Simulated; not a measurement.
# Cs2S (Pnma): Ni_Cs, q = 0, part 2 of 2

How does the lattice of Cs2S (Pnma) respond to Ni_Cs at charge 0, and which states lie at the filling edge? The model is a cell of 48 host atoms with 1 Cs taken out and 1 Ni put in.

Plane-wave PAW DFT, LDA+U (3 eV); relaxation and single points of a defect supercell.

So far: The structure; Geometry, LDA+U (3 eV).

**2. Geometry, LDA+U (3 eV) (continued)**

Level of this step: plane-wave PAW DFT, LDA+U; relaxation of all atoms of a defect supercell.

The steps of the relaxation:

```tsv
step	energy less that of the first step (eV)	largest force component (eV/Å)
1	0.0000	0.6917
2	-0.4107	0.9569
3	-0.7488	1.1913
4	-1.0859	1.2840
5	-1.5254	1.3002
6	-1.9761	1.0022
7	-2.3513	0.7743
8	-2.6642	0.5776
9	-2.8612	0.3645
10	-3.0399	0.1787
11	-3.1633	0.1066
12	-3.1811	0.0219
13	-3.1823	0.0093
```

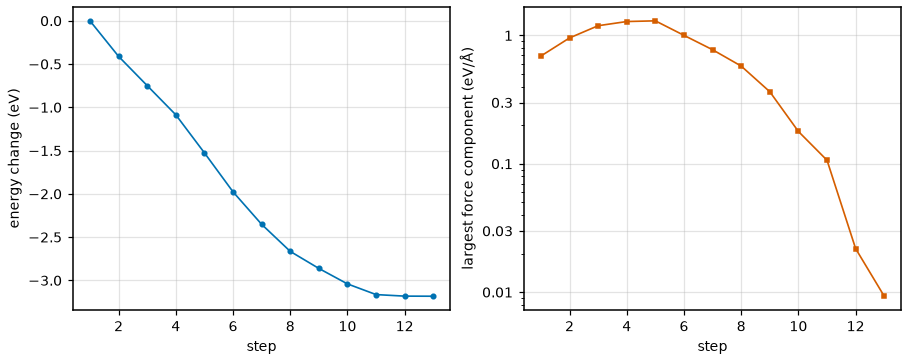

Energy and largest force along the relaxation.

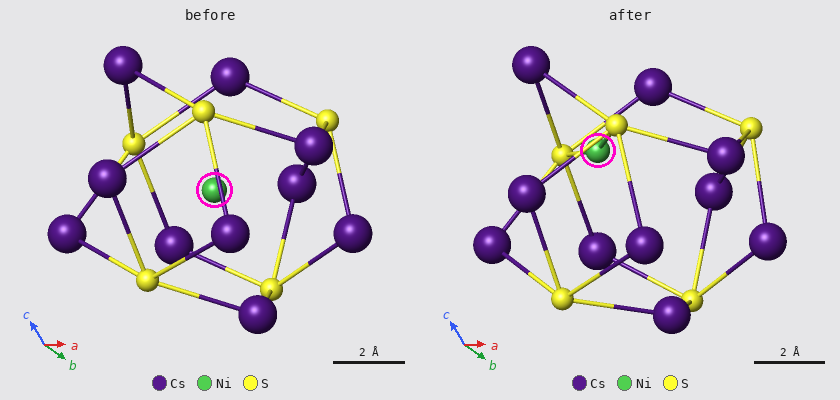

Before and after: the atoms that start within 5 Å of the centre. Ni6, which moves most, is ringed if it is among them.

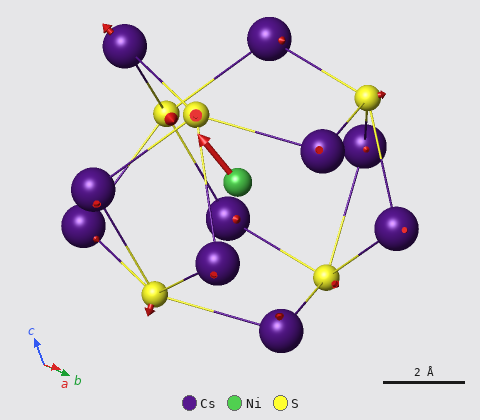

Displacements in the relaxation from the typed sites near the centre, scaled, the mean shift taken out; the longest in the cell stands for 1.71 Å.

The atoms that moved most (Å, from the sites as typed, ahead of the random displacement, the mean shift of all atoms taken out):

```tsv
atom	dx	dy	dz	length
Ni6	-0.233	1.032	-1.343	1.710
S38	-0.456	0.148	0.377	0.610
S35	0.408	-0.258	-0.154	0.507
Cs3	0.011	0.192	-0.412	0.454
S33	-0.237	-0.335	0.054	0.414
Cs30	-0.270	0.027	0.010	0.271
S44	0.111	0.120	0.214	0.270
S42	0.155	-0.146	0.152	0.262
```

The largest force component ends at 0.0093 eV/Å, within the tolerance of 0.01 eV/Å. The energy fell by 3.18 eV, counted from the randomly displaced start.

Neighbours of Ni6 at the end:

```tsv
atom	distance (Å)
S38	2.128
S35	2.135
Cs3	3.153
Cs29	3.286
Cs28	3.301
Cs1	4.203
Cs20	4.204
Cs8	4.346
```

**3. Levels and charges at this geometry**

This run also reports how far each state near the gap is spread, and the spin density at the nuclei.

File q0_M1.point/input.yaml:

```yaml
crystal:
  checkpoint: "../q0_M1.relax_smeared.run"
  host: checkpoint
basis:
  ecutwfc: 700
  xc_grid: 2
hamiltonian:
  xc: lda
  hubbard: { sites: [{ species: Ni, l: d, u_eff: 3.0 }] }
kpoints:
  mp_grid: { grid: [1, 1, 1] }
magnetization:
  spin_polarized: true
  initial_magnetization: 1
  spin_locking: { lock_magnetization: hard }
scf:
  occupations: { method: fermi_dirac, width: 0.01 }
  max_iter: 100
output:
  forces: true
  eigenvalues: true
  charged_corrections:
    epsilon: [4.33, 4.3, 4.49]
    static_epsilon: [10.42, 9.76, 9.45]
    defect_position: [0.462587, 0.602313, 0.389726]
  eigenstates: { localisation: true }
  populations: true
  efg: {}
  band_densities: [{ bands: [v1, v1] }, { bands: [c1, c1] }]
  write_density: true
  write_potential: true
  volumetric_format: npy
checkpoint:
  write: "../q0_M1.point.run"
  compress: false
  write_wavefunctions: false
  write_every: 100000
```

Launch:

```
dft run input.yaml --threads 4 --pin off --max-ram 7536MiB --backend cpu --events-out ev --progress --plain --runs-dir out
```

Numbers of over 12 decimals in the logs are rounded to 6 here.

What it wrote:

```text
[...]
crystal.checkpoint: the structure is that of <dir>, a `relax` run, at its step 13: its result, under lda at a charge of 0 e; 48 atoms read, 1 with a starting moment; no density is read with it (checkpoint.read); crystal.structure_sha256 for this input is
[...]
Cs: output.efg is read without spin–orbit coupling, which moves field gradients at and beside such atoms by some per cent and up to a factor of two; PAW files take it under magnetization.noncollinear and magnetization.spin_orbit
[...]
Crystal: 48 atoms, lattice volume = 1728.459 Å³
Basis set: ecut = 700 eV, 72715 PW (Γ), exchange–correlation on 250×250×250 points (8 copies of the dense FFT grid, shifted against one another)
Bands: 245, of which v1, the nominal top of the filled ones, is band 197 counted from 1 (196 counted from 0)
Symmetry: 1 space group operations
[...]
k-points: 1
[...]
Starting moments: Σ|m| = 1 μB on 1 of 48 sites
[...]
SCF iter   1: F=—  HF=-190404.723223 eV  |F-HF|=—  |Δ(HF+E_count)|=         —  Δρ=9.57e-2 (↑9.57e-2 ↓8.21e-2)  dr2=8.35e2  dr2_m=7.82e-1  M=1.000 μB ∫|m|=1.302 μB  β_m=0.30  ethr=3.10e-3  ⟨swp⟩=12.5  Hψ=2685  notcnv=0  defer=14
[...]
spin=Collinear: Resta preconditioning applied to the charge; magnetization (m = ρ↑ − ρ↓) channel mixes plain (no charge-response kernel on spin).
SCF iter   2: F=—  HF=-190471.269503 eV  |F-HF|=—  |Δ(HF+E_count)|=    6.65e1  Δρ=7.70e-2 (↑5.87e-2 ↓7.70e-2)  dr2=2.63e2  dr2_m=1.42e0  M=1.000 μB ∫|m|=1.067 μB  β_m=0.24  ethr=3.10e-3  ⟨swp⟩=14.0  Hψ=3591  notcnv=0  defer=75
[...]
SCF iter  31: F=-190387.220448 eV  HF=-190387.220448 eV  |F-HF|=4.22e-8  |Δ(HF+E_count)|=   5.24e-8  Δρ=1.10e-6 (↑7.99e-7 ↓1.10e-6)  dr2=4.97e-8  dr2_m=1.58e-9  M=1.000 μB ∫|m|=1.136 μB  ethr=1.70e-11  ⟨swp⟩=7.0  Hψ=3185  notcnv=0
SCF 1 converged in 31 iterations: F = -190387.220448 eV  dr2 = 4.97e-8
[...]
SCF converged after 31 iterations
[...]
Magnetization: 1.0000 μB (197.0000 up, 196.0000 down)
Absolute magnetization: 1.1319 μB (∫|ρ↑−ρ↓|, with the PAW one-centre terms)
[...]
Per-site moments (μB) at R_I (Å): [(-0.000115345, 1.402582), (4.718692341415592e-5, 1.390177), (0.000147443, 1.300699), [... 45 left out ...]
Free energy (F): -190387.220448 eV
[...]
Internal energy: -190387.220448 eV  (E = F + TS)
E sigma→0 (E₀):  -190387.220448 eV
Fermi energy:    6.523231 (↑ 6.725150, ↓ 6.523231) eV
[...]
--- Forces (eV/Å), atoms counted from 1 ---
  atom   1  Cs     0.00310841    -0.00180895    -0.00465452
  atom   2  Cs    -0.00013027     0.00028910    -0.00036197
  [... 3 atoms left out ...]
  atom   6  Ni    -0.00392566     0.00833703    -0.00152992
  [... 11 atoms left out ...]
  atom  18  Cs    -0.00234871    -0.00317267     0.00929238
  [... 1 atom left out ...]
  atom  20  Cs    -0.00399953     0.00165721     0.00744335
  [... 5 atoms left out ...]
  atom  26  Cs     0.00717088    -0.00379434    -0.00036850
  [... 1 atom left out ...]
  atom  28  Cs     0.00268864     0.00246296     0.00199763
  atom  29  Cs    -0.00599761     0.00168968    -0.00371664
  [... 3 atoms left out ...]
  atom  33  S      0.00435263    -0.00268468    -0.00106569
  [... 1 atom left out ...]
  atom  35  S      0.00274156     0.00005470    -0.00208213
  [... 2 atoms left out ...]
  atom  38  S      0.00124021    -0.00211153    -0.00115714
  [... 5 atoms left out ...]
  atom  44  S      0.00152378    -0.00226487    -0.00339790
  [... 4 atoms left out ...]
  max |Σ_I F_I| component: 1.91e-5 eV/Å
--- PAW observables at the nuclei: V_zz in 10²¹ V/m², potentials from the cell's mean, atoms counted from 1 ---
  [... 10 lines on atoms farther from the defect left out ...]
  atom   6  Ni V_zz =   -18.738930   η = 0.7517   by run symmetry: allowed
            electrostatic potential = -3567.452972 V   contact ρ = 129696.548347 e/Å³   contact ρ_s (e/Å³): all electrons -1.036944, valence +1.287036
  [... 22 lines on atoms farther from the defect left out ...]
  atom  18  Cs V_zz =    -6.619804   η = 0.8721   by run symmetry: allowed
[...]
atom  20  Cs V_zz =    -8.464347   η = 0.2421   by run symmetry: allowed
[...]
atom  26  Cs V_zz =    +8.966277   η = 0.5274   by run symmetry: allowed
[...]
atom  28  Cs V_zz =    +9.249043   η = 0.6429   by run symmetry: allowed
[...]
atom  29  Cs V_zz =    +8.448333   η = 0.7371   by run symmetry: allowed
[...]
atom  33  S  V_zz =    +0.943740   η = 0.8836   by run symmetry: allowed
[...]
atom  35  S  V_zz =    -4.231732   η = 0.7187   by run symmetry: allowed
[...]
atom  38  S  V_zz =    -4.127464   η = 0.9411   by run symmetry: allowed
[...]
atom  44  S  V_zz =    +1.214612   η = 0.8264   by run symmetry: allowed
[...]
--- Band table (eV) ---
[...]
Occupation matrices written to <dir>
--- Löwdin populations: 48 sites ---
  site symbol       q [e]    m [muB]
     0     Cs      8.2199    -0.0005
     1     Cs      8.2261     0.0001
  [... 3 atoms left out ...]
     5     Ni     17.6679     0.8304
  [... 11 atoms left out ...]
    17     Cs      8.2082    -0.0003
  [... 1 atom left out ...]
    19     Cs      8.2175     0.0002
  [... 5 atoms left out ...]
    25     Cs      8.2180     0.0012
  [... 1 atom left out ...]
    27     Cs      8.2308    -0.0024
    28     Cs      8.2250    -0.0021
  [... 3 atoms left out ...]
    32      S      7.2521     0.0003
  [... 1 atom left out ...]
    34      S      7.0447     0.0792
  [... 2 atoms left out ...]
    37      S      7.0391     0.0892
  [... 5 atoms left out ...]
    43      S      7.2534    -0.0003
  [... 4 atoms left out ...]
  spilling = 0.012479 (of n_electrons = 393.000000)
--- Band densities, each state counted as filled ---
  window                                       electrons  max residual (eV)  cut levels
  bands: [v1, v1]                    1.000000 + 1.000000             1.6e-4           0
  bands: [c1, c1]                    1.000000 + 1.000000             8.9e-5           0
```

Elapsed: 1.7 min, on 4 threads of Intel Xeon 6975P-C (Granite Rapids), shared host; peak memory 5.4 GiB; 6.4 min of CPU time.

States next to the filling edge at the first k-point, on the run's own zero (eigenstates.tsv). The participation number counts the atoms that a state is spread over, of 48; bands count from 0.

```tsv
spin	band	energy (eV)	occupation	participation	largest share on	share
down	190	5.472	1.00	13.7	S44	0.17
down	191	5.499	1.00	13.2	S33	0.17
down	192	5.526	1.00	12.9	S45	0.16
down	193	5.530	1.00	12.4	S37	0.15
down	194	5.580	1.00	13.4	S44	0.14
down	195	5.854	1.00	4.1	Ni6	0.39
down	196	7.192	0.00	1.8	Ni6	0.75
down	197	7.828	0.00	42.3	Ni6	0.04
down	198	8.048	0.00	43.0	Cs12	0.04
down	199	8.594	0.00	27.8	Ni6	0.11
down	200	8.637	0.00	33.4	Cs3	0.08
up	191	5.463	1.00	14.1	S44	0.15
up	192	5.503	1.00	14.0	S33	0.16
up	193	5.515	1.00	15.8	S45	0.13
up	194	5.529	1.00	13.1	S44	0.16
up	195	5.578	1.00	12.7	S44	0.16
up	196	5.635	1.00	7.6	Ni6	0.22
up	197	7.815	0.00	42.0	Ni6	0.05
up	198	8.046	0.00	43.0	Cs12	0.04
up	199	8.582	0.00	27.1	Ni6	0.12
up	200	8.633	0.00	33.2	Cs3	0.08
up	201	8.709	0.00	28.8	Cs15	0.08
```

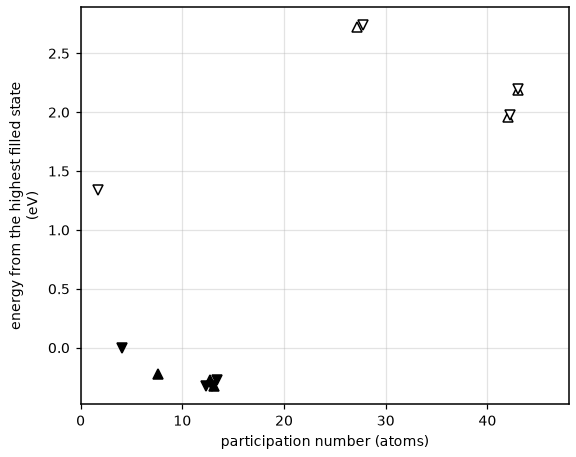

States next to the filling edge at the first k-point: energy against spread. Filled marks are occupied, open marks empty; triangles up and down are the spins.

Under LDA+U (3 eV) at the zone centre alone, the highest filled state is spin down, spread over 4 of 48 atoms, and the lowest empty one, 1.34 eV above it, is spin down, spread over 2 of 48 atoms.

Valence electrons by atom (Löwdin), nearest atoms first, with the excess over far atoms of the same element, which can also hold differences between inequivalent host sites (the log counts sites from 0):

```tsv
atom	distance from the centre (Å)	electrons	excess
Ni6	1.71	17.668	-
S38	2.85	7.039	-0.212
S35	3.06	7.045	-0.206
Cs26	3.65	8.218	-0.004
Cs18	3.71	8.208	-0.014
Cs20	3.72	8.217	-0.004
Cs28	3.82	8.231	0.009
S33	3.88	7.252	0.001
```

The largest moments in the atoms' spheres: Ni6 0.81, S38 0.03, S35 0.03, Cs26 0.00, Cs20 0.00, Cs29 0.00 μB.

Contact couplings A = (2/3) μ0 ge μB gN μN ρs / (2S h), for each element's most abundant magnetic isotope:

```tsv
atom	isotope	distance from the centre (Å)	contact spin density (e/Å³)	A (MHz)
Ni6	61Ni	1.71	-1.04	61.5
Cs26	133Cs	3.65	0.193	16.9
Cs3	133Cs	4.86	-0.186	-16.3
Cs28	133Cs	3.82	-0.153	-13.4
Cs29	133Cs	3.93	-0.148	-13.0
Cs20	133Cs	3.72	0.116	10.2
Cs31	133Cs	6.44	0.0691	6.0
Cs21	133Cs	6.02	0.0416	3.6
Cs15	133Cs	4.31	0.0390	3.4
Cs30	133Cs	5.43	0.0228	2.0
```

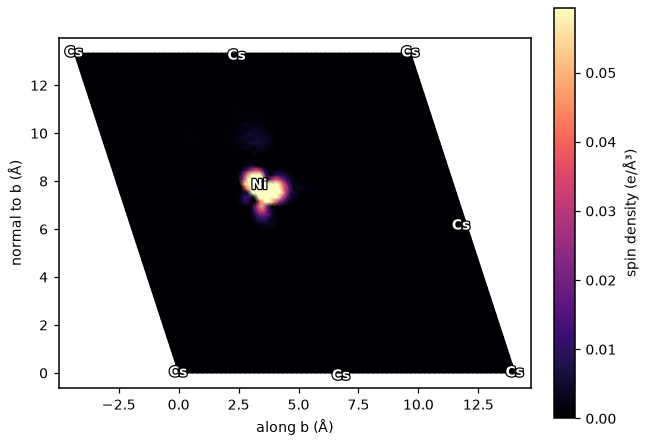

Spin density in the bc plane at fractional x = 0.463, through the centre, with atoms of Cs and Ni within 0.45 Å of it.

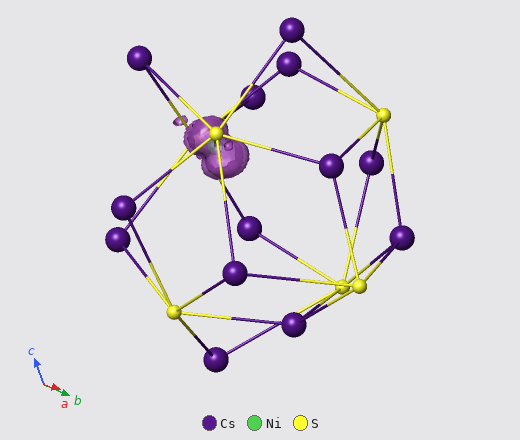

Surface of spin density = 0.04 e/Å³, which holds about 70 % of the integral of its size. Atoms within 5.5 Å of the centre are drawn.

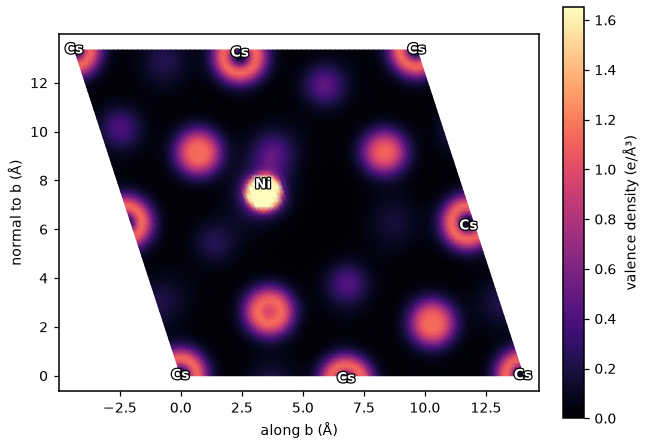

Valence density in the bc plane at fractional x = 0.463, through the centre, with atoms of Cs and Ni within 0.45 Å of it. It is the smooth field of the valence electrons, not physical close to the nuclei.

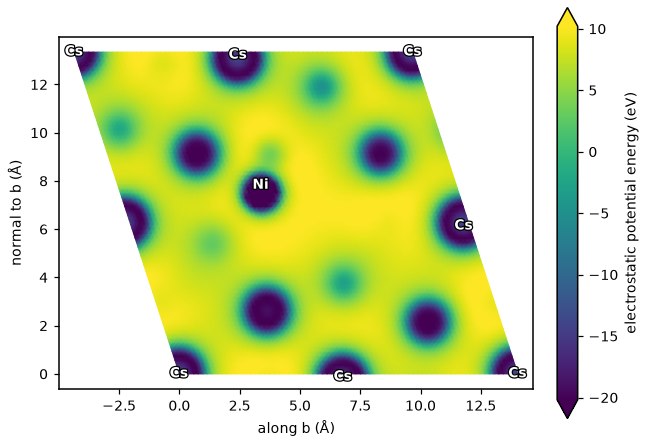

Electrostatic potential energy in the bc plane at fractional x = 0.463, through the centre, with atoms of Cs and Ni within 0.45 Å of it. With pseudopotentials it is smooth inside the atoms' cores, unlike the true potential.

**4. What came out**

```json
{
  "charge": "0",
  "total moment": "1.00 μB, locked in the input",
  "energy gained in the first finished relaxation of this state as set up": "3.18 eV, from the randomly displaced start",
  "largest displacement from the ideal sites": "1.71 Å",
  "neighbours of Ni6": "S 2.13, S 2.14, Cs 3.15, Cs 3.29, Cs 3.30, Cs 4.20, Cs 4.20 Å",
  "move of Ni6 off its site": "1.71 Å",
  "highest filled state at the first k-point": "spin down, spread over 4 of 48 atoms",
  "lowest empty state at the first k-point": "1.34 eV above it, spin down, spread over 2 of 48 atoms",
  "largest moment in an atom's sphere": "0.81 μB on Ni6",
  "largest contact hyperfine coupling": "61 MHz (61Ni, Ni6)"
}
```

At charge 0 the cell relaxes by 3.18 eV from its start (a figure that depends in part on that start) in its first finished relaxation; after the last one (LDA+U (3 eV)) atoms stand up to 1.71 Å from the ideal sites; at the first k-point the highest filled state is spread over 4 of 48 atoms and the lowest empty one lies 1.34 eV above it. The energy fell by 3.182 eV from the randomly displaced start; against the sites as typed, Ni6 ends farthest off, by 1.71 Å, once the mean shift is taken out. Ni6 ends 1.71 Å from where it was put, so the defect's name tells the start alone. Atoms in the farther half of the cell moved by 0.11 Å (median): the host may distort by itself, the coarse k-points may move its atoms, or the cell is too small for the defect's strain, so these moves and energies may not be those of an isolated defect. What this leaves open: sampling at the zone centre alone can move energies of charged and open-shell states by tenths of an eV or more in cells of this size; the impurity's levels and spin depend on the U chosen (Ni d 3.0 eV); spin–orbit coupling, which can matter with heavy atoms, is left out.

[Logs are printed without paths, hosts, clocks, repeated set-up lines and the standing remarks that a program may print on its own settings, such as how far it seeks lower states.]

[Hosts, paths, dates, database ids (printed as entryN), source tags and the programs' standing remarks are cut or masked in the printed files.]

[A defect's name tells the site on which it was built; relaxed atoms can leave that site.]

[For some hosts the program warned that the k-mesh of the response run may be too coarse for force constants and the static dielectric constant; such warnings are not shown here.]
